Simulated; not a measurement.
**ReTc: single-point calculation**

The run: single-point calculation of ReTc (P-6m2, 2 atoms in the cell). Method and program: DFT r2SCAN, scalar-relativistic, plane waves, PAW, no spin polarisation.

The structure derives from a Materials Project entry. It belongs to a series of runs on one base structure; here: states of the whole zone by energy, transport at constant relaxation time. Figures and captions count atoms from 1; the log counts them from 0 in places.

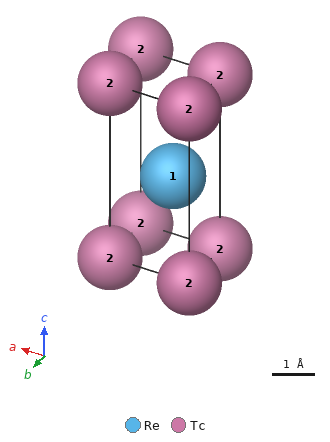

*The input geometry (spheres-only view of the cell of the calculation, seen at an oblique angle; atoms are numbered from 1 in the order of the input). An atom can appear more than once, as a periodic image.*

Key numbers:

| quantity | value |
| --- | --- |
| outcome | converged |
| space group (tolerance 0.01 Å) | P-6m2 (187) |
| electrons treated | 30 |
| free energy | −16290.4232 eV |
| Fermi energy | 22.976 eV |
| gap on the k-point mesh | none (metallic) |
| pressure | −1.87 GPa |
| largest force (length of the vector) | under 0.001 eV/Å |
| hardware | 4 threads of Arm Neoverse V2, 112 GiB of memory available, shared host |
| wall time | 2.3 min (CPU time 8.2 min) |
| peak memory | 1.2 GiB |

Remarks:

Spin–orbit coupling is left out, which matters for Re.

Input:
```yaml
crystal:
  lattice:
    - [2.7492992842, 1.0e-10, 0.0]
    - [-1.3746496422, 2.3809630227, 0.0]
    - [0.0, 0.0, 4.4402672009]
  atoms:
    - { symbol: Re, position: [0.3333333333, 0.6666666667, 0.5] }
    - { symbol: Tc, position: [0.0, 0.0, 0.0] }
basis:
  ecutwfc: 600
  ecutrho_ratio: 5
kpoints:
  mp_grid: { grid: [14, 14, 8] }
hamiltonian:
  xc: r2scan
scf:
  occupations: { method: gaussian, width: 0.05 }
output:
  forces: true
  stress: true
  eigenvalues: true
  states_by_energy: { minimum_broadening: 0.025 }
```

Command:
```bash
dft run input.yaml --threads 4 --pin off --max-ram 9216MiB --backend cpu --events-out ev --progress --plain --runs-dir out
```

Output:
```
Engine: dft, aarch64-unknown-linux-gnu
Pseudopotentials: kind: paw
Pseudopotential: Re, paw, valence charge 15, recommended cutoff 500 eV (meta_gga), Re.paw
Pseudopotential: Tc, paw, valence charge 15, recommended cutoff 500 eV (normal), Tc.paw
Functional definition: r2SCAN
  parameter k0 = 0.174
  parameter k1 = 0.065
  parameter a1 = 4.9479
  exchange = r2scan_x(k0 = k0, k1 = k1, a1 = a1)
  correlation = r2scan_c
Crystal: 2 atoms, lattice volume = 29.066 Å³
Basis set: ecut = 600 eV, 989 PW (Γ), exchange–correlation on 100×100×160 points (64 copies of the dense FFT grid, shifted against one another)
Bands: 19, of which v1, the nominal top of the filled ones, is band 15 counted from 1 (14 counted from 0)
Symmetry: 12 space group operations
Space group: P-6m2 (ITA 187), of the structure as read, at distance tolerance 3.1e-5 Å
k-points: 120 of 1568 (time reversal used)
Non-local potential: Re, projectors of the file, l = 0: 3, l = 1: 2, l = 2: 2, l = 3: 1
Non-local potential: Tc, projectors of the file, l = 0: 3, l = 1: 3, l = 2: 2, l = 3: 2
PAW form: soft (Blöchl's): semilocal exchange-correlation on the pseudo side does not see the compensation charge
PAW frozen core: Re, regenerated for the run's functional (the file was generated under x = pbe(κ = 0.804, μ = 0.2195149727645171), c = pbe(β = 0.06672455060314922))
PAW frozen core: Tc, regenerated for the run's functional (the file was generated under x = pbe(κ = 0.804, μ = 0.2195149727645171), c = pbe(β = 0.06672455060314922))
PAW one-centre angular grid: Re, 590 points (default); XC on 160 Gauss nodes
PAW one-centre angular grid: Tc, 590 points (default); XC on 160 Gauss nodes
Initial density: superposition of atomic densities (chi_scale 0.1, normalization cell)
Initial wavefunctions: pseudopotential atomic-orbital guess
Functional: x = r2scan, c = r2scan; τ floored in thin density (d = 2e-4 eV/Å³)
SCF iter   1: F=—  HF=-16290.834570 eV  |F-HF|=—  |Δ(HF+E_count)|=         —  Δρ=7.08e-2  dr2=2.78e0  dr2_τ=1.08e-1  ethr=3.10e-3  ⟨swp⟩=5.2  Hψ=9556  notcnv=0
preconditioner: auto → none  [metal: Δε(μ)=0.038 eV  Ē_g=6.057 eV  σ=0.050 eV  W_gap=0.36  n_scr=8 (ndim 8)  ℏωp=25.8 eV  f_vac=0.000  D(μ)=1.60/eV (n_scr^D=22)  sad-step TF]
SCF iter   2: F=—  HF=-16290.467929 eV  |F-HF|=—  |Δ(HF+E_count)|=   3.67e-1  Δρ=3.63e-2  dr2=3.67e-1  dr2_τ=2.25e-1  ethr=3.10e-3  ⟨swp⟩=2.3  Hψ=4120  notcnv=0  defer=18
SCF iter   3: F=—  HF=-16290.529023 eV  |F-HF|=—  |Δ(HF+E_count)|=   6.11e-2  Δρ=4.03e-2  dr2=1.27e0  dr2_τ=1.99e-1  ethr=1.22e-3  ⟨swp⟩=2.2  Hψ=4390  notcnv=0  defer=18  recentre
SCF iter   4: F=—  HF=-16290.422962 eV  |F-HF|=—  |Δ(HF+E_count)|=   1.06e-1  Δρ=9.82e-3  dr2=2.88e-2  dr2_τ=3.48e-3  ethr=1.22e-3  ⟨swp⟩=2.1  Hψ=3573  notcnv=0  defer=18
SCF iter   5: F=—  HF=-16290.423483 eV  |F-HF|=—  |Δ(HF+E_count)|=   5.21e-4  Δρ=2.54e-3  dr2=2.45e-3  dr2_τ=5.44e-4  ethr=9.60e-5  ⟨swp⟩=2.1  Hψ=4055  notcnv=0  defer=18
SCF iter   6: F=—  HF=-16290.423183 eV  |F-HF|=—  |Δ(HF+E_count)|=   3.00e-4  Δρ=4.61e-4  dr2=1.18e-4  dr2_τ=1.11e-5  ethr=8.16e-6  ⟨swp⟩=2.1  Hψ=3105  notcnv=0  defer=18
SCF iter   7: F=—  HF=-16290.423183 eV  |F-HF|=—  |Δ(HF+E_count)|=   2.94e-7  Δρ=7.68e-5  dr2=8.81e-7  dr2_τ=2.16e-7  ethr=3.94e-7  ⟨swp⟩=2.2  Hψ=3256  notcnv=0  defer=18
SCF iter   8: F=—  HF=-16290.423185 eV  |F-HF|=—  |Δ(HF+E_count)|=   1.74e-6  Δρ=1.57e-5  dr2=6.93e-8  dr2_τ=1.75e-8  ethr=3.33e-10  ⟨swp⟩=6.5  Hψ=11084  notcnv=0
SCF iter   9: F=-16290.423185 eV  HF=-16290.423185 eV  |F-HF|=2.76e-9  |Δ(HF+E_count)|=   1.71e-8  Δρ=3.73e-6  dr2=4.02e-9  dr2_τ=1.01e-9  ethr=2.31e-10  ⟨swp⟩=2.3  Hψ=8142  notcnv=0
SCF 1 converged in 9 iterations: F = -16290.423185 eV  dr2 = 4.02e-9
  greatest PAW one-centre occupation: 1.000 electrons in one spin orbital (limit 2), on the Re atom at site 0 (counted from 0), in its partial waves of l = 0
NSCF: frozen V_eff on 8 k-points
SCF converged after 9 iterations
Free energy (F): -16290.423185 eV
Harris-Foulkes:  -16290.423185 eV  (|F-HF|=2.76e-9)
Internal energy: -16290.421527 eV  (E = F + TS)
E sigma→0 (E₀):  -16290.422356 eV
Entropy (-TS):   -0.001658 eV (-0.829 meV/atom)
Fermi energy:    22.976256 eV
--- Per-component energies (eV) ---
  E_band       = -150.959679
  E_kinetic    = 1164.661214
  E_local      = -1941.897997  (includes V_loc(G=0)·N_el)
  E_nonlocal   = 334.227824
  E_hartree    = 592.615211
  E_xc         = -621.292276
  E_vxc        = -672.753751  (∫ρ·V_xc dr)
  E_paw        = -11983.634107  (= ΣΔE_a)
  E_vpaw       = -260.701229  (= ΣTr[D̂ρ^β])
  E_aug_tail   = -0.000008  (compensation charges beyond the density's cutoff)
  E_vtau       = 40.271990  (kinetic-family band-sum trace: ∫τ·v_τ [+ j·A + Jᵃ·Aᵃ] dr)
  E_ewald      = -3834.386975
  E_core_change = -0.714412  (= ΣΔE_core)
  E_smearing   = -0.001658  (= −TS)
  E_closure    = 0.000000  (closes the sum)
  Σ components = -16290.423185   (vs F -16290.423185, Δ=0.00e0)
--- Forces (eV/Å), atoms counted from 1 ---
  atom   1  Re     0.00000000    -0.00000000     0.00000000
  atom   2  Tc    -0.00000000     0.00000000     0.00000000
  max |Σ_I F_I| component: 2.78e-17 eV/Å
--- Stress (GPa, compression-positive) ---
       -1.730993      -0.000000       0.000000
       -0.000000      -1.730993      -0.000000
        0.000000      -0.000000      -2.143174
  P = ⅓ Tr σ = -1.8684 GPa (-18.684 kbar)
--- Band table (eV; the first three rows and the last of 120) ---
  k-point 0: bands = ["-58.7117", "-45.7181", "-20.1834", "-19.4620", "-19.4620", "-16.8847", "-16.4753", "-16.4753", "13.7230", "16.9009", "21.3806", "21.4028", "21.4028", "22.1936", "22.1936", "23.0576", "23.0576", "24.0388", "26.1425"]
  k-point 1: bands = ["-58.7116", "-45.7184", "-20.1650", "-19.4617", "-19.4617", "-16.9097", "-16.4758", "-16.4758", "13.8915", "16.9537", "21.2752", "21.3149", "21.3149", "22.0811", "22.0811", "23.3076", "23.3076", "23.5229", "26.1556"]
  k-point 2: bands = ["-58.7115", "-45.7191", "-20.1193", "-19.4608", "-19.4608", "-16.9714", "-16.4771", "-16.4771", "14.3516", "17.0807", "21.0092", "21.1855", "21.1855", "21.8127", "21.8127", "22.3810", "23.8896", "23.8896", "26.1169"]
  k-point 119: bands = ["-58.6129", "-45.5538", "-20.2597", "-20.0958", "-19.9370", "-17.1949", "-17.0500", "-16.8289", "18.3963", "18.5593", "19.3913", "19.5329", "20.7756", "21.0249", "22.9872", "23.0596", "25.9885", "26.3626", "32.0077"]
```

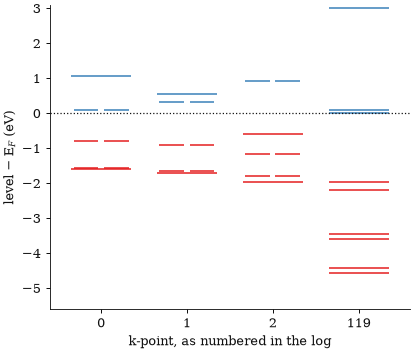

*Kohn–Sham levels near the Fermi level (dotted) at the few k-points that the log prints; levels within 0.02 eV of each other stand side by side.*

The system is metallic on the full mesh.
